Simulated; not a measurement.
CH₆BClOSi: single-point calculation

- system: CH₆BClOSi
- method: RKS PBE0-D4/def2-TZVPP

The geometry is the reactant side of a reaction. The geometry comes from this level: PBE0-D4/def2-TZVP.

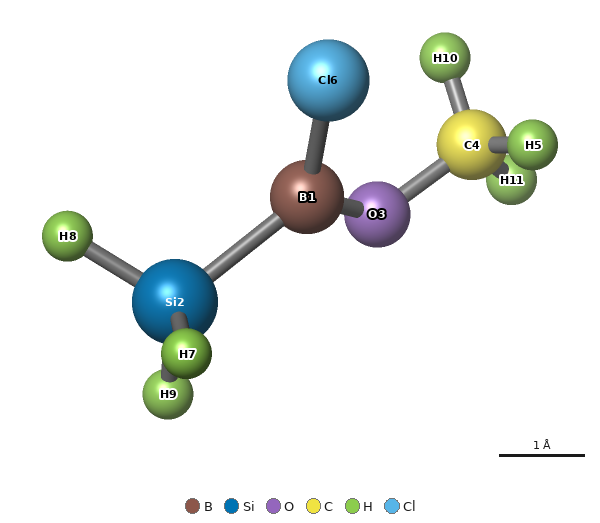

**Figure 1.** The input geometry (ball-and-stick view, seen at a tilt; atoms are numbered from 1 in the order of the input). Bond lengths as drawn: B–Cl 1.78 Å, B–O 1.34 Å, B–Si 2.02 Å, C–H 1.09 Å, C–O 1.42 Å and H–Si 1.49 Å.

**The input**
```yaml
crystal:
  periodic: [false, false, false]
  atoms:
    - {symbol: B, position_ang: [0.151477, 0.274121, 0.296466]}
    - {symbol: Si, position_ang: [2.028435, -0.319462, 0.758640]}
    - {symbol: O, position_ang: [-0.579298, -0.393179, -0.601134]}
    - {symbol: C, position_ang: [-1.902479, -0.039233, -0.980985]}
    - {symbol: H, position_ang: [-1.920640, 0.957837, -1.424377]}
    - {symbol: Cl, position_ang: [-0.512421, 1.712324, 1.109099]}
    - {symbol: H, position_ang: [2.987395, 0.775216, 0.444720]}
    - {symbol: H, position_ang: [2.117842, -0.599267, 2.218038]}
    - {symbol: H, position_ang: [2.429862, -1.539635, 0.009054]}
    - {symbol: H, position_ang: [-2.568054, -0.054635, -0.116281]}
    - {symbol: H, position_ang: [-2.232220, -0.774088, -1.713339]}
basis:
  gaussian: {orbitals: def2-TZVPP}
hamiltonian: {xc: pbe0, dispersion: d4}
output: {orbitals: {seedname: orbitals}}
```

Hardware: 8 threads of Intel Xeon, 31 GiB of memory available, shared host.

Launch command:
```bash
dft run in.yaml --threads 8 --pin off --events-out ev --progress --plain --max-ram 19148MiB
```

**What the program printed**
```
Functional definition: PBE0
  name "PBE0"
  cite "Adamo & Barone, J. Chem. Phys. 110, 6158 (1999) doi:10.1063/1.478522"
  cite "Perdew, Burke & Ernzerhof, Phys. Rev. Lett. 77, 3865 (1996) doi:10.1103/PhysRevLett.77.3865"
  parent pbe
  parameter a = 0.25
  parameter kappa = 0.804
  parameter beta = 0.06672455060314922
  exchange = (1 - a)*pbe_x(kappa = kappa, mu = beta*pi^2/3) + a*exact_x
  correlation = pbe_c(beta = beta)
1470 factors; their error is unknown
mean field evaluation 1: about -24245.8700 eV, gradient 4.8e1 eV
mean field evaluation 2: about -24239.5797 eV, gradient 7.5e1 eV
mean field evaluation 4: about -24250.3933 eV, gradient 3.3e0 eV
mean field evaluation 8: about -24250.4179 eV, gradient 5.6e-2 eV
mean field evaluation 16: about -24250.4665 eV, gradient 3.2e-5 eV
mean field -24250.46651409 eV, -891.1882068363 hartree, gradient 3.2e-5 eV, S^2 0.000000; 0 other end points of the search recorded, 0 dependent functions left out
reference -24250.46654956 eV, -891.1882081398 hartree; 28, 28 occupied and 233, 233 virtual orbitals, 1470 factors
Total energy: -24250.67124416 eV, -891.1957305274 hartree
```

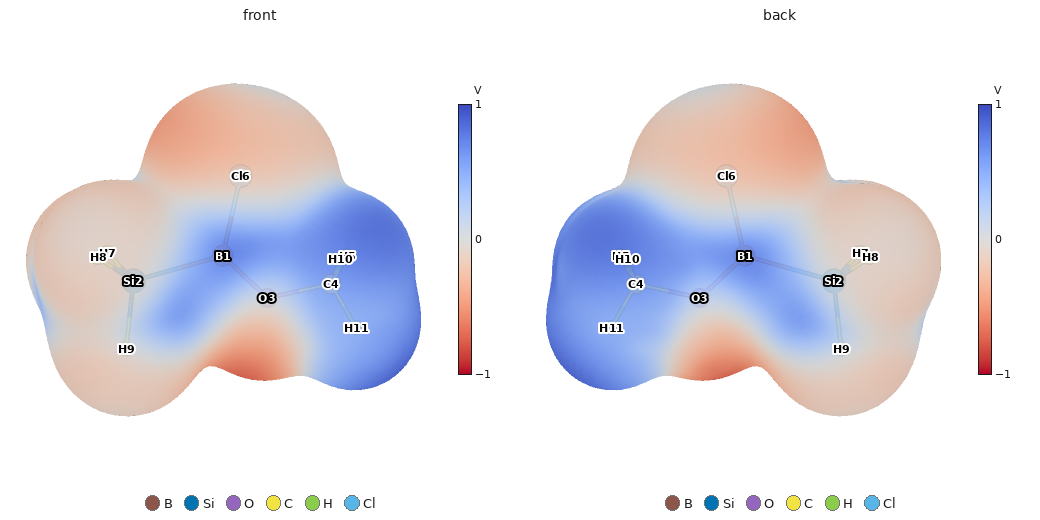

**Figure 2.** The electrostatic potential painted on the density surface at 0.001 e/bohr³, seen face on and from behind; red is negative and blue positive. A positive charge is drawn to the negative regions and a negative charge to the positive ones.

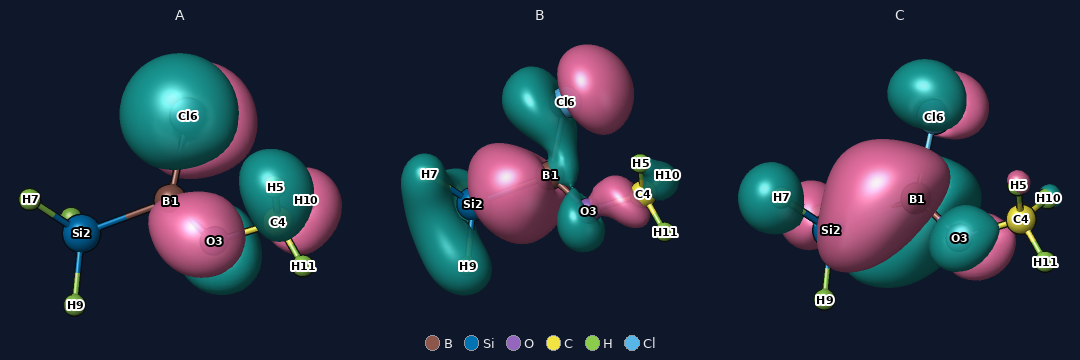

**Figure 3.** Three frontier orbitals at ±0.08 Å⁻³ᐟ² (teal and pink are the two phases). A is the HOMO−1 (−9.27 eV). B is the HOMO (−8.17 eV). It lies mainly on Cl6 (30 %), Si2 (30 %) and B1 (25 %). C is the LUMO (−0.99 eV). Its weight (Hirshfeld) is mainly on B1 (40 %), Si2 (20 %), Cl6 (15 %) and O3 (15 %). The HOMO–LUMO gap is 7.18 eV between the orbital energies.

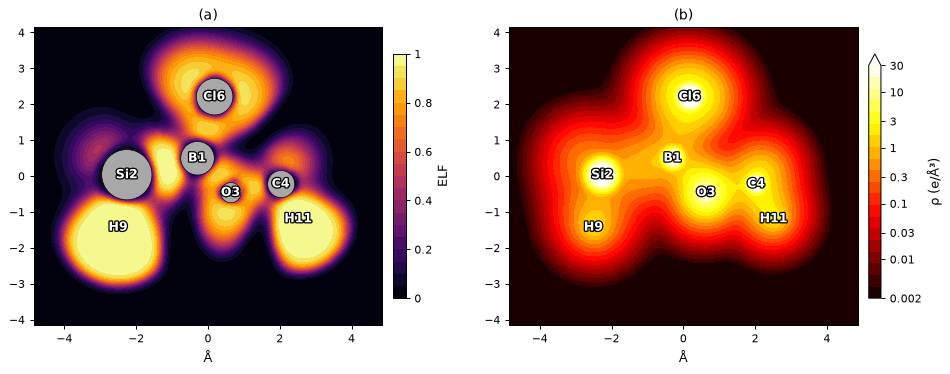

**Figure 4.** (a) electron localisation function; (b) electron density on the plane of atoms Si2, B1 and O3. Grey discs, where drawn, cover atomic cores. The section cuts through B, Si, O, C, Cl and H sites. B–O (1.34 Å): ρ at the midpoint is about 2.2 e/Å³; the ELF peaks at about 0.90 between the atoms, which marks a shared but strongly polarised pair.

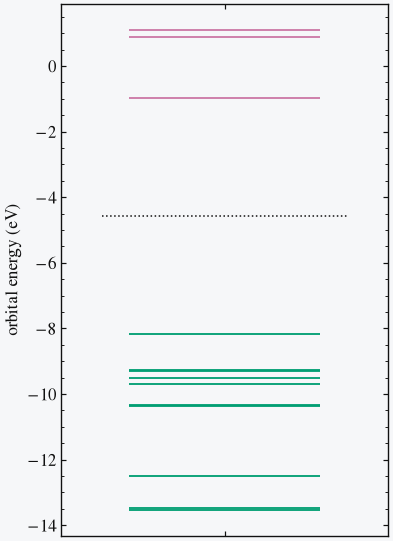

**Figure 5.** Orbital energies near the frontier; the dotted line parts filled from empty levels, and levels within 0.02 eV of each other stand side by side. Highest filled −8.17 eV, lowest empty −0.99 eV, 7.18 eV apart.

**Summary**

```tsv
quantity	value
outcome	converged
total energy	−24250.6712 eV
mean-field energy	−24250.4665 eV
dispersion energy	−0.2047 eV
SCF solution under orbital rotations	stable
HOMO	−8.17 eV
LUMO	−0.99 eV
wall time	1.8 s (CPU time 11 s)
peak memory	0.7 GiB
```
